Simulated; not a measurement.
# A sum rule for ZnS

ZnS in the cubic space group F4̄3m, with a = 5.404 Å. The run used PBEsol, for independent particles, on a mesh of 12 × 12 × 12 k-points with the bands interpolated in between, with Gaussian lines of 0.17 eV full width.

All transitions between bands add to the electrons' share of the dielectric constant, ε∞, each weighted by the inverse of its energy.

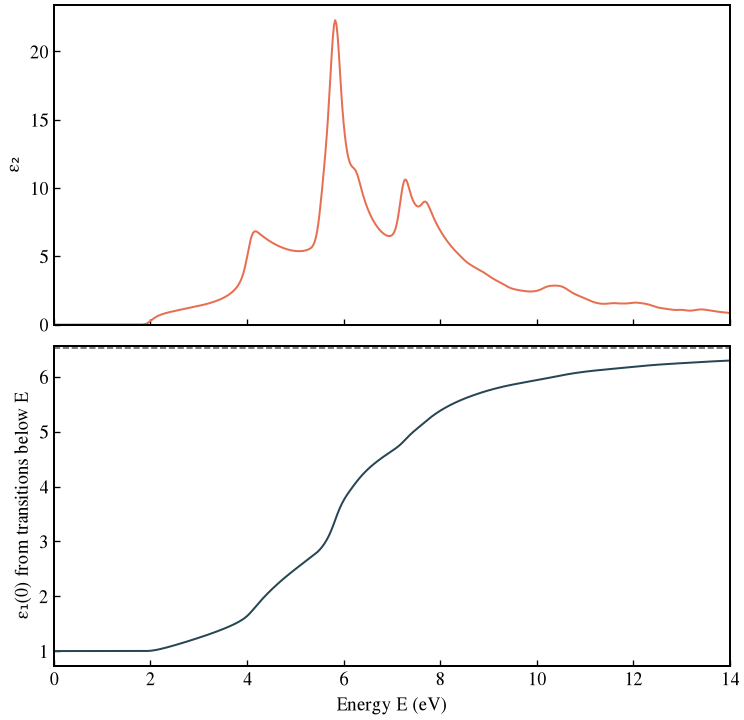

The lower curve adds up the transitions by ε₁(0) = 1 + (2/π) ∫ ε₂(E)/E dE, from zero to the energy on the axis. The dashed line marks where the run's own curve of ε₁ starts, 6.53. Half of what exceeds 1 is reached at 6.0 eV; transitions above 8 eV add 1.15. The integral ends at 6.30, so a small part comes from transitions beyond the plot. Weighted with E instead of 1/E, the same integral counts electrons: up to 14 eV it comes to 6.7 electrons for each ZnS.

Without local fields ε∞ as a rule comes out larger than with them. The attraction between electron and hole is left out; it would move strength to lower energies. Since PBEsol tends to underestimate gaps, a measured ε∞ is probably lower.

Values given without a source come from calculations.

The run (SCF, optical response and bands, PBEsol, ZnS, 2 atoms, k-mesh 7×7×7, cutoff 420 eV, dense mesh 12×12×12) took 5.4 s on 4 threads of Arm Neoverse V2, shared host.
